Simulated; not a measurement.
# O_N (+1) in a 72-atom cell of GaN (P6_3mc)

How does the lattice of GaN (P6_3mc) respond to O_N at charge +1, and which states lie at the filling edge? The model is a cell of 72 host atoms with 1 N taken out and 1 O put in.

Calculated with an electronic-structure code; plane-wave PAW DFT, r2SCAN; relaxation and single points of a defect supercell at fixed charge in a uniform background.

## 1. The structure

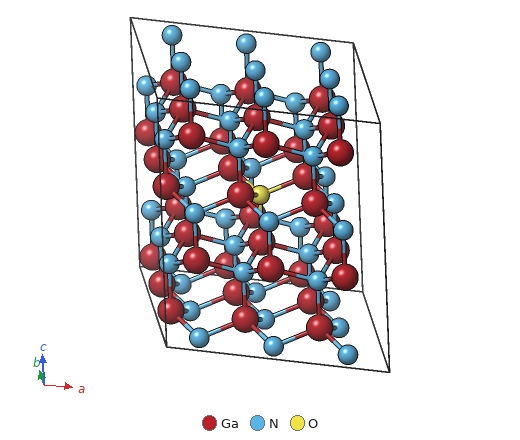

The starting structure, seen slightly off an axis (gallium red, nitrogen blue, oxygen yellow). Some periodic images of atoms are drawn too.

The cell holds 72 atoms: 36 Ga, 35 N and 1 O. Cell: a = 9.550 Å, b = 9.550 Å, c = 10.368 Å, α = 90.0°, β = 90.0°, γ = 120.0°. It derives from GaN (space group P6_3mc). Nearest the centre at fractional (0.556, 0.444, 0.438): O35 at 0.00 Å, Ga26 at 1.95 Å, Ga58 at 1.95 Å, Ga34 at 1.95 Å, Ga33 at 1.95 Å, N28 at 3.18 Å, N32 at 3.18 Å, N60 at 3.18 Å. The cell carries charge +1.

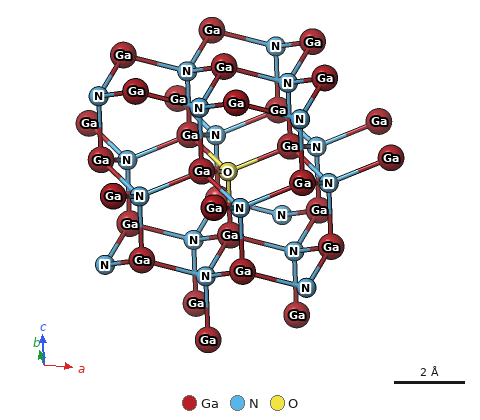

The atoms within 5 Å of the centre.

As a file:

```xyz
72
Lattice="9.5498 0.0000 0.0000 -4.7749 8.2704 0.0000 0.0000 0.0000 10.3677" Properties=species:S:1:pos:R:3 pbc="T T T"
Ga    1.5916    0.9189    2.5873
Ga    0.0000    1.8379    5.1792
N     1.5916    0.9189    4.5405
N     0.0000    1.8379    1.9486
Ga    1.5916    0.9189    7.7711
Ga    0.0000    1.8379   10.3630
N     1.5916    0.9189    9.7243
N     0.0000    1.8379    7.1324
Ga    0.0000    3.6757    2.5873
Ga   -1.5916    4.5947    5.1792
N     0.0000    3.6757    4.5405
N    -1.5916    4.5947    1.9486
Ga    0.0000    3.6757    7.7711
Ga   -1.5916    4.5947   10.3630
N     0.0000    3.6757    9.7243
N    -1.5916    4.5947    7.1324
Ga   -1.5916    6.4325    2.5873
Ga   -3.1833    7.3515    5.1792
N    -1.5916    6.4325    4.5405
N    -3.1833    7.3515    1.9486
Ga   -1.5916    6.4325    7.7711
Ga   -3.1833    7.3515   10.3630
N    -1.5916    6.4325    9.7243
N    -3.1833    7.3515    7.1324
Ga    4.7749    0.9189    2.5873
Ga    3.1833    1.8379    5.1792
N     4.7749    0.9189    4.5405
N     3.1833    1.8379    1.9486
Ga    4.7749    0.9189    7.7711
Ga    3.1833    1.8379   10.3630
N     4.7749    0.9189    9.7243
N     3.1833    1.8379    7.1324
Ga    3.1833    3.6757    2.5873
Ga    1.5916    4.5947    5.1792
O     3.1833    3.6757    4.5405
N     1.5916    4.5947    1.9486
Ga    3.1833    3.6757    7.7711
Ga    1.5916    4.5947   10.3630
N     3.1833    3.6757    9.7243
N     1.5916    4.5947    7.1324
Ga    1.5916    6.4325    2.5873
Ga    0.0000    7.3515    5.1792
N     1.5916    6.4325    4.5405
N     0.0000    7.3515    1.9486
Ga    1.5916    6.4325    7.7711
Ga    0.0000    7.3515   10.3630
N     1.5916    6.4325    9.7243
N     0.0000    7.3515    7.1324
Ga    7.9582    0.9189    2.5873
Ga    6.3665    1.8379    5.1792
N     7.9582    0.9189    4.5405
N     6.3665    1.8379    1.9486
Ga    7.9582    0.9189    7.7711
Ga    6.3665    1.8379   10.3630
N     7.9582    0.9189    9.7243
N     6.3665    1.8379    7.1324
Ga    6.3665    3.6757    2.5873
Ga    4.7749    4.5947    5.1792
N     6.3665    3.6757    4.5405
N     4.7749    4.5947    1.9486
Ga    6.3665    3.6757    7.7711
Ga    4.7749    4.5947   10.3630
N     6.3665    3.6757    9.7243
N     4.7749    4.5947    7.1324
Ga    4.7749    6.4325    2.5873
Ga    3.1833    7.3515    5.1792
N     4.7749    6.4325    4.5405
N     3.1833    7.3515    1.9486
Ga    4.7749    6.4325    7.7711
Ga    3.1833    7.3515   10.3630
N     4.7749    6.4325    9.7243
N     3.1833    7.3515    7.1324
```

The host's dielectric constants go in as inputs: (5.83, 5.83, 6.02) for the electrons alone, (10.10, 10.10, 11.19) with the ions, computed on the host (DFPT, PBEsol, on the r2SCAN cell), and a cell off the functional's own equilibrium shifts the ionic part.

The cell's shortest repeat is 9.5 Å.

## 2. Relaxing the atoms, r2SCAN

Random displacements of about 0.05 Å break the site symmetry at the start, so that the relaxation can reach a distorted minimum if there is one. Forces are taken at one point at (¼, ¼, ¼). The cell holds 1 electron fewer than the neutral one, with a uniform background that keeps it neutral on the whole.

qp1.relax/input.yaml

```yaml
crystal:
  lattice:
    - [9.54981763, 0.0, 0.0]
    - [-4.77490882, 8.27038467, 0.0]
    - [0.0, 0.0, 10.36766323]
  atoms:
    - { symbol: Ga, position: [0.22222222, 0.11111111, 0.24955312] }
    - { symbol: Ga, position: [0.11111111, 0.22222222, 0.49955312] }
    - { symbol: "N", position: [0.22222222, 0.11111111, 0.43794688] }
    - { symbol: "N", position: [0.11111111, 0.22222222, 0.18794688] }
    - { symbol: Ga, position: [0.22222222, 0.11111111, 0.74955312] }
    - { symbol: Ga, position: [0.11111111, 0.22222222, 0.99955312] }
    - { symbol: "N", position: [0.22222222, 0.11111111, 0.93794688] }
    - { symbol: "N", position: [0.11111111, 0.22222222, 0.68794688] }
    - { symbol: Ga, position: [0.22222222, 0.44444444, 0.24955312] }
    - { symbol: Ga, position: [0.11111111, 0.55555556, 0.49955312] }
    - { symbol: "N", position: [0.22222222, 0.44444444, 0.43794688] }
    - { symbol: "N", position: [0.11111111, 0.55555556, 0.18794688] }
    - { symbol: Ga, position: [0.22222222, 0.44444444, 0.74955312] }
    - { symbol: Ga, position: [0.11111111, 0.55555556, 0.99955312] }
    - { symbol: "N", position: [0.22222222, 0.44444444, 0.93794688] }
    - { symbol: "N", position: [0.11111111, 0.55555556, 0.68794688] }
    - { symbol: Ga, position: [0.22222222, 0.77777778, 0.24955312] }
    - { symbol: Ga, position: [0.11111111, 0.88888889, 0.49955312] }
    - { symbol: "N", position: [0.22222222, 0.77777778, 0.43794688] }
    - { symbol: "N", position: [0.11111111, 0.88888889, 0.18794688] }
    - { symbol: Ga, position: [0.22222222, 0.77777778, 0.74955312] }
    - { symbol: Ga, position: [0.11111111, 0.88888889, 0.99955312] }
    - { symbol: "N", position: [0.22222222, 0.77777778, 0.93794688] }
    - { symbol: "N", position: [0.11111111, 0.88888889, 0.68794688] }
    - { symbol: Ga, position: [0.55555556, 0.11111111, 0.24955312] }
    - { symbol: Ga, position: [0.44444444, 0.22222222, 0.49955312] }
    - { symbol: "N", position: [0.55555556, 0.11111111, 0.43794688] }
    - { symbol: "N", position: [0.44444444, 0.22222222, 0.18794688] }
    - { symbol: Ga, position: [0.55555556, 0.11111111, 0.74955312] }
    - { symbol: Ga, position: [0.44444444, 0.22222222, 0.99955312] }
    - { symbol: "N", position: [0.55555556, 0.11111111, 0.93794688] }
    - { symbol: "N", position: [0.44444444, 0.22222222, 0.68794688] }
    - { symbol: Ga, position: [0.55555556, 0.44444444, 0.24955312] }
    - { symbol: Ga, position: [0.44444444, 0.55555556, 0.49955312] }
    - { symbol: O, position: [0.55555556, 0.44444444, 0.43794688] }
    - { symbol: "N", position: [0.44444444, 0.55555556, 0.18794688] }
    - { symbol: Ga, position: [0.55555556, 0.44444444, 0.74955312] }
    - { symbol: Ga, position: [0.44444444, 0.55555556, 0.99955312] }
    - { symbol: "N", position: [0.55555556, 0.44444444, 0.93794688] }
    - { symbol: "N", position: [0.44444444, 0.55555556, 0.68794688] }
    - { symbol: Ga, position: [0.55555556, 0.77777778, 0.24955312] }
    - { symbol: Ga, position: [0.44444444, 0.88888889, 0.49955312] }
    - { symbol: "N", position: [0.55555556, 0.77777778, 0.43794688] }
    - { symbol: "N", position: [0.44444444, 0.88888889, 0.18794688] }
    - { symbol: Ga, position: [0.55555556, 0.77777778, 0.74955312] }
    - { symbol: Ga, position: [0.44444444, 0.88888889, 0.99955312] }
    - { symbol: "N", position: [0.55555556, 0.77777778, 0.93794688] }
    - { symbol: "N", position: [0.44444444, 0.88888889, 0.68794688] }
    - { symbol: Ga, position: [0.88888889, 0.11111111, 0.24955312] }
    - { symbol: Ga, position: [0.77777778, 0.22222222, 0.49955312] }
    - { symbol: "N", position: [0.88888889, 0.11111111, 0.43794688] }
    - { symbol: "N", position: [0.77777778, 0.22222222, 0.18794688] }
    - { symbol: Ga, position: [0.88888889, 0.11111111, 0.74955312] }
    - { symbol: Ga, position: [0.77777778, 0.22222222, 0.99955312] }
    - { symbol: "N", position: [0.88888889, 0.11111111, 0.93794688] }
    - { symbol: "N", position: [0.77777778, 0.22222222, 0.68794688] }
    - { symbol: Ga, position: [0.88888889, 0.44444444, 0.24955312] }
    - { symbol: Ga, position: [0.77777778, 0.55555556, 0.49955312] }
    - { symbol: "N", position: [0.88888889, 0.44444444, 0.43794688] }
    - { symbol: "N", position: [0.77777778, 0.55555556, 0.18794688] }
    - { symbol: Ga, position: [0.88888889, 0.44444444, 0.74955312] }
    - { symbol: Ga, position: [0.77777778, 0.55555556, 0.99955312] }
    - { symbol: "N", position: [0.88888889, 0.44444444, 0.93794688] }
    - { symbol: "N", position: [0.77777778, 0.55555556, 0.68794688] }
    - { symbol: Ga, position: [0.88888889, 0.77777778, 0.24955312] }
    - { symbol: Ga, position: [0.77777778, 0.88888889, 0.49955312] }
    - { symbol: "N", position: [0.88888889, 0.77777778, 0.43794688] }
    - { symbol: "N", position: [0.77777778, 0.88888889, 0.18794688] }
    - { symbol: Ga, position: [0.88888889, 0.77777778, 0.74955312] }
    - { symbol: Ga, position: [0.77777778, 0.88888889, 0.99955312] }
    - { symbol: "N", position: [0.88888889, 0.77777778, 0.93794688] }
    - { symbol: "N", position: [0.77777778, 0.88888889, 0.68794688] }
  host:
    repeats: [3, 3, 2]
    atoms:
      - { symbol: Ga, position: [0.66666667, 0.33333333, 0.49910624] }
      - { symbol: Ga, position: [0.33333333, 0.66666667, 0.99910624] }
      - { symbol: "N", position: [0.66666667, 0.33333333, 0.87589376] }
      - { symbol: "N", position: [0.33333333, 0.66666667, 0.37589376] }
total_charge: 1
basis:
  ecutwfc: 500
  xc_grid: 2
hamiltonian:
  xc: r2scan
  pseudopotentials: { kind: paw, paw: { folder: soft_1 } }
kpoints:
  mp_grid: { grid: [1, 1, 1], shift: [0.25, 0.25, 0.25] }
scf:
  occupations: { method: fixed }
  max_iter: 100
output:
  forces: true
  charged_corrections:
    epsilon: [5.83, 5.83, 6.02]
    static_epsilon: [10.1, 10.1, 11.19]
    defect_position: [0.555556, 0.444444, 0.437947]
relax:
  f_tol: 0.02
  max_steps: 80
  random_displacement: { amplitude: 0.05, seed: 7321 }
checkpoint:
  write: "../qp1.relax.run"
  compress: false
  write_wavefunctions: true
  write_every: 100000
```

Run with:

```sh
$ dft run input.yaml --threads 8 --pin off --max-ram 15073MiB --backend cpu --events-out ev --progress --plain --runs-dir out
```

Numbers of over 12 decimals in the logs are rounded to 6 here.

Log:

```text
[... repeated set-up lines and file paths are left out, and long positions are rounded to six places ...]
Engine: dft, aarch64-unknown-linux-gnu
Pseudopotentials: kind: paw
Pseudopotential: Ga, paw, valence charge 13, recommended cutoff 500 eV (meta_gga), soft_1/Ga.paw
Pseudopotential: N, paw, valence charge 5, recommended cutoff 500 eV (meta_gga), soft_1/N.paw
Pseudopotential: O, paw, valence charge 6, recommended cutoff 500 eV (meta_gga), soft_1/O.paw
Functional definition: r2SCAN
  parameter k0 = 0.174
  parameter k1 = 0.065
  parameter a1 = 4.9479
  exchange = r2scan_x(k0 = k0, k1 = k1, a1 = a1)
  correlation = r2scan_c
Crystal: 72 atoms, lattice volume = 818.845 Å³
Basis set: ecut = 500 eV, 20899 PW (Γ), exchange–correlation on 144×144×160 points (8 copies of the dense FFT grid, shifted against one another)
Bands: 396, of which v1, the nominal top of the filled ones, is band 324 counted from 1 (323 counted from 0)
Symmetry: 1 space group operations
k-points: 1
Non-local potential: Ga, projectors of the file, l = 0: 2, l = 1: 2, l = 2: 3, l = 3: 1
Non-local potential: N, projectors of the file, l = 0: 2, l = 1: 2, l = 2: 1
Non-local potential: O, projectors of the file, l = 0: 2, l = 1: 2, l = 2: 1
PAW form: soft (Blöchl's): semilocal exchange-correlation on the pseudo side does not see the compensation charge
PAW frozen core: Ga, regenerated for the run's functional (the file was generated under x = pbe(κ = 0.804, μ = 0.219515), c = pbe(β = 0.066725))
PAW frozen core: N, regenerated for the run's functional (the file was generated under x = pbe(κ = 0.804, μ = 0.219515), c = pbe(β = 0.066725))
PAW frozen core: O, regenerated for the run's functional (the file was generated under x = pbe(κ = 0.804, μ = 0.219515), c = pbe(β = 0.066725))
PAW one-centre angular grid: Ga, 590 points (default); XC on 160 Gauss nodes
PAW one-centre angular grid: N, 302 points (default); XC on 160 Gauss nodes
PAW one-centre angular grid: O, 302 points (default); XC on 160 Gauss nodes
Initial density: superposition of atomic densities (chi_scale 0.1, normalization cell, long waves kept (reshape's long-wave potential 0.21 eV rms))
Initial wavefunctions: pseudopotential atomic-orbital guess
Functional: x = r2scan, c = r2scan; τ floored in thin density (d = 2e-4 eV/Å³)
SCF iter   1: F=—  HF=-150566.205678 eV  |F-HF|=—  |Δ(HF+E_count)|=         —  Δρ=1.23e-1  dr2=1.03e2  dr2_τ=1.03e1  ethr=3.10e-3  ⟨swp⟩=4.0  Hψ=1034  notcnv=0  defer=68
preconditioner: auto → Resta (q_TF=auto, 2.624 Å⁻¹)  ε∞=4.3  [insulator: Δε(μ)=4.299 eV  Ē_g=18.048 eV  n_scr=236 (ndim 8)  ℏωp=33.0 eV  f_vac=0.000  ε∞_Penn≈4.3]
SCF iter   2: F=—  HF=-150543.668017 eV  |F-HF|=—  |Δ(HF+E_count)|=    2.25e1  Δρ=5.38e-2  dr2=1.42e1  dr2_τ=1.53e0  ethr=3.10e-3  ⟨swp⟩=3.0  Hψ=763  notcnv=0  defer=69
SCF iter   3: F=—  HF=-150544.243851 eV  |F-HF|=—  |Δ(HF+E_count)|=   5.76e-1  Δρ=1.97e-2  dr2=2.60e0  dr2_τ=1.85e-1  ethr=2.20e-3  ⟨swp⟩=3.0  Hψ=657  notcnv=0  defer=69
SCF iter   4: F=—  HF=-150544.052157 eV  |F-HF|=—  |Δ(HF+E_count)|=   1.92e-1  Δρ=6.32e-3  dr2=2.56e-1  dr2_τ=3.25e-2  ethr=4.00e-4  ⟨swp⟩=3.0  Hψ=762  notcnv=0  defer=70
SCF iter   5: F=—  HF=-150544.063778 eV  |F-HF|=—  |Δ(HF+E_count)|=   1.16e-2  Δρ=2.79e-3  dr2=3.82e-2  dr2_τ=3.12e-3  ethr=3.96e-5  ⟨swp⟩=3.0  Hψ=656  notcnv=0  defer=70
SCF iter   6: F=—  HF=-150544.076820 eV  |F-HF|=—  |Δ(HF+E_count)|=   1.30e-2  Δρ=5.90e-4  dr2=2.84e-3  dr2_τ=8.78e-5  ethr=5.89e-6  ⟨swp⟩=2.0  Hψ=758  notcnv=0  defer=70
SCF iter   7: F=—  HF=-150544.076904 eV  |F-HF|=—  |Δ(HF+E_count)|=   8.37e-5  Δρ=1.86e-4  dr2=2.80e-4  dr2_τ=1.19e-5  ethr=4.39e-7  ⟨swp⟩=2.0  Hψ=654  notcnv=0  defer=70
SCF iter   8: F=—  HF=-150544.076869 eV  |F-HF|=—  |Δ(HF+E_count)|=   3.51e-5  Δρ=6.31e-5  dr2=2.68e-5  dr2_τ=1.39e-6  ethr=4.31e-8  ⟨swp⟩=2.0  Hψ=652  notcnv=0  defer=70
SCF iter   9: F=—  HF=-150544.076884 eV  |F-HF|=—  |Δ(HF+E_count)|=   1.51e-5  Δρ=3.56e-5  dr2=1.01e-5  dr2_τ=1.48e-6  ethr=1.54e-9  ⟨swp⟩=4.0  Hψ=1127  notcnv=0
SCF iter  10: F=-150544.076881 eV  HF=-150544.076882 eV  |F-HF|=5.06e-7  |Δ(HF+E_count)|=   2.11e-6  Δρ=1.09e-5  dr2=8.35e-7  dr2_τ=1.92e-7  ethr=1.54e-9  ⟨swp⟩=3.0  Hψ=1047  notcnv=0
SCF 1 converged in 10 iterations: F = -150544.076881 eV  dr2 = 8.35e-7
  greatest PAW one-centre occupation: 0.995 electrons in one spin orbital (limit 2), on the Ga atom at site 32 (counted from 0), in its partial waves of l = 2
relax step   1: F+E_penalty+E_count = -150544.07688143 eV  Δ(F+E_penalty+E_count) = +0.000e0 eV  max|allowed force component| = 2.027e0 eV/Å  Δτ_max = 0.0000 Å  (10 SCF iters, dr2 threshold 1.00e-5 eV, accepted)
[...]
relax step   2: F+E_penalty+E_count = -150545.47451414 eV  Δ(F+E_penalty+E_count) = -1.398e0 eV  max|allowed force component| = 9.194e-1 eV/Å  Δτ_max = 0.0705 Å  (6 SCF iters, dr2 threshold 1.00e-4 eV, accepted)
relax step   3: F+E_penalty+E_count = -150545.98495811 eV  Δ(F+E_penalty+E_count) = -5.104e-1 eV  max|allowed force component| = 4.794e-2 eV/Å  Δτ_max = 0.0722 Å  (6 SCF iters, dr2 threshold 5.28e-5 eV, accepted)
[...]
relax step   4: F+E_penalty+E_count = -150545.98586051 eV  Δ(F+E_penalty+E_count) = -9.024e-4 eV  max|allowed force component| = 1.791e-2 eV/Å  Δτ_max = 0.0075 Å  (6 SCF iters, accepted)
NSCF: frozen V_eff on 1 k-points
the band table was solved once a step of the walk had ended and its energy, with any forces and stress, was formed, with the checks that follow a solve (1476 applications of the Hamiltonian). They found nothing against the state; [...]
iter 1 solved again at ethr=1.21e-11 eV; its pass at ethr=3.10e-3 eV (dr2=7.82e-8 eV) is discarded
SCF iter   1: F=—  HF=-150545.985861 eV  |F-HF|=—  |Δ(HF+E_count)|=         —  Δρ=3.32e-6  dr2=7.79e-8  dr2_τ=8.24e-9  ethr=1.21e-11  ⟨swp⟩=1.0  Hψ=1101  notcnv=0
SCF iter   2: F=-150545.985861 eV  HF=-150545.985861 eV  |F-HF|=1.63e-8  |Δ(HF+E_count)|=   1.09e-8  Δρ=1.77e-6  dr2=2.25e-8  dr2_τ=1.12e-9  ethr=1.20e-11  ⟨swp⟩=4.0  Hψ=1066  notcnv=0
SCF 5 converged in 2 iterations: F = -150545.985861 eV  dr2 = 2.25e-8
NSCF: frozen V_eff on 1 k-points
the band table was solved once a step of the walk had ended and its energy, with any forces and stress, was formed, with the checks that follow a solve (1129 applications of the Hamiltonian). They found nothing against the state; [...]
SCF converged after 2 iterations
Free energy (F): -150545.985861 eV
Harris-Foulkes:  -150545.985861 eV  (|F-HF|=1.63e-8)
Internal energy: -150545.985861 eV  (E = F + TS)
E sigma→0 (E₀):  -150545.985861 eV
Fermi energy:    9.131647 eV
--- Per-component energies (eV) ---
  E_band       = -567.008240
  E_kinetic    = 8681.516061
  E_local      = -51107.157574  (includes V_loc(G=0)·N_el)
  E_nonlocal   = -1892.743885
  E_hartree    = 32411.900133
  E_xc         = -4172.968703
  E_vxc        = -5045.420743  (∫ρ·V_xc dr)
  E_paw        = -77127.022287  (= ΣΔE_a)
  E_vpaw       = -16302.544450  (= ΣTr[D̂ρ^β])
  E_aug_tail   = 0.001134  (compensation charges beyond the density's cutoff)
  E_vtau       = 275.539771  (kinetic-family band-sum trace: ∫τ·v_τ [+ j·A + Jᵃ·Aᵃ] dr)
  E_ewald      = -57314.933679
  E_core_change = -24.577061  (= ΣΔE_core)
  E_smearing   = -0.000000  (= −TS)
  E_closure    = 0.000000  (closes the sum)
  E_deformation_potential = 18.080063  (in the stress; not in F)
  Σ components = -150545.985861   (vs F -150545.985861, Δ=0.00e0)
--- Forces (eV/Å), atoms counted from 1 ---
  atom   1  Ga     0.00058520     0.00423503    -0.00580846
  atom   2  Ga    -0.00141591    -0.00370301     0.00028372
  [... 23 atoms left out ...]
  atom  26  Ga     0.00242510    -0.00737495    -0.01066500
  [... 1 atom left out ...]
  atom  28  N     -0.00291634     0.00216304     0.00091250
  [... 3 atoms left out ...]
  atom  32  N     -0.00234502     0.00411451    -0.00446008
  atom  33  Ga    -0.00391915     0.00737955    -0.01001930
  atom  34  Ga     0.00005930    -0.00305712    -0.00746199
  atom  35  O      0.00849810    -0.00915944     0.01804098
  atom  36  N     -0.00034779     0.00344175     0.00322816
  [... 21 atoms left out ...]
  atom  58  Ga     0.00079378     0.00429245    -0.00842649
  [... 1 atom left out ...]
  atom  60  N      0.00068477     0.00182830     0.00178778
  [... 3 atoms left out ...]
  atom  64  N     -0.00195325     0.00046263    -0.00136201
  [... 8 atoms left out ...]
  max |Σ_I F_I| component: 8.64e-3 eV/Å
--- Charged-cell corrections in eV (Makov–Payne, q = +1.000 e, ε = [10.100, 10.100, 11.190]) ---
  F (periodic)     = -150545.985861  (uncorrected; the corrections below are reported, never added to it)
  E_corr1          = +0.209877  (monopole, q²α_M/2ε̄L, of the cell on which ε is isotropic)
  F Makov-Payne    = -150545.775984  (F + E_corr1; no measured alignment; for a localised charge, not one spread in a band: unchecked)
  no potential alignment in this run, which stands beside a crystal: run the host's input off dft write-host-input, and read the two finished runs by dft place-levels (neither reads a slab, a wire or a sheet, whose cell leaves a vacuum)
--- Band table (eV) ---
  k-point 0: bands = ["-10.8463", "-7.1085", "-6.9140", "-6.9077", [... 388 left out ...] "18.4675", "18.4968", "18.6146", "18.8693"]
--- Relaxed structure (4 steps of the walk, 4 accepted, 0 SCFs on fresh bases) ---
  F+E_penalty+E_count = -150545.98586051 eV   max|allowed force component| = 1.791e-2 eV/Å
  atoms:
    - { symbol: Ga, position: [0.221940, 0.110818, 0.248650] }
    - { symbol: Ga, position: [0.110611, 0.222494, 0.500314] }
    [... 23 atoms left out ...]
    - { symbol: Ga, position: [0.440298, 0.213877, 0.501897] }
    [... 1 atom left out ...]
    - { symbol: N, position: [0.445223, 0.222293, 0.189278] }
    [... 3 atoms left out ...]
    - { symbol: N, position: [0.445764, 0.223313, 0.687261] }
    - { symbol: Ga, position: [0.556397, 0.444508, 0.240883] }
    - { symbol: Ga, position: [0.440392, 0.560965, 0.501992] }
    - { symbol: O, position: [0.556144, 0.445119, 0.437870] }
    - { symbol: N, position: [0.445313, 0.555621, 0.189273] }
    [... 21 atoms left out ...]
    - { symbol: Ga, position: [0.787426, 0.560858, 0.501882] }
    [... 1 atom left out ...]
    - { symbol: N, position: [0.778613, 0.555747, 0.189268] }
    [... 3 atoms left out ...]
    - { symbol: N, position: [0.777767, 0.555335, 0.687235] }
    [... 8 atoms left out ...]
```

Elapsed: 93 s, on 8 threads of Arm Neoverse V1, shared host; peak memory 2.9 GiB.

(Continued in part 2 of 2.)

[Logs are printed without paths, hosts, clocks, repeated set-up lines and the standing remarks that a program may print on its own settings, such as how far it seeks lower states.]

[Hosts, paths, dates, database ids (printed as entryN), source tags and the programs' standing remarks are cut or masked in the printed files.]

[A defect's name tells the site on which it was built; relaxed atoms can leave that site.]

[For some hosts the program warned that the k-mesh of the response run may be too coarse for force constants and the static dielectric constant; such warnings are not shown here.]
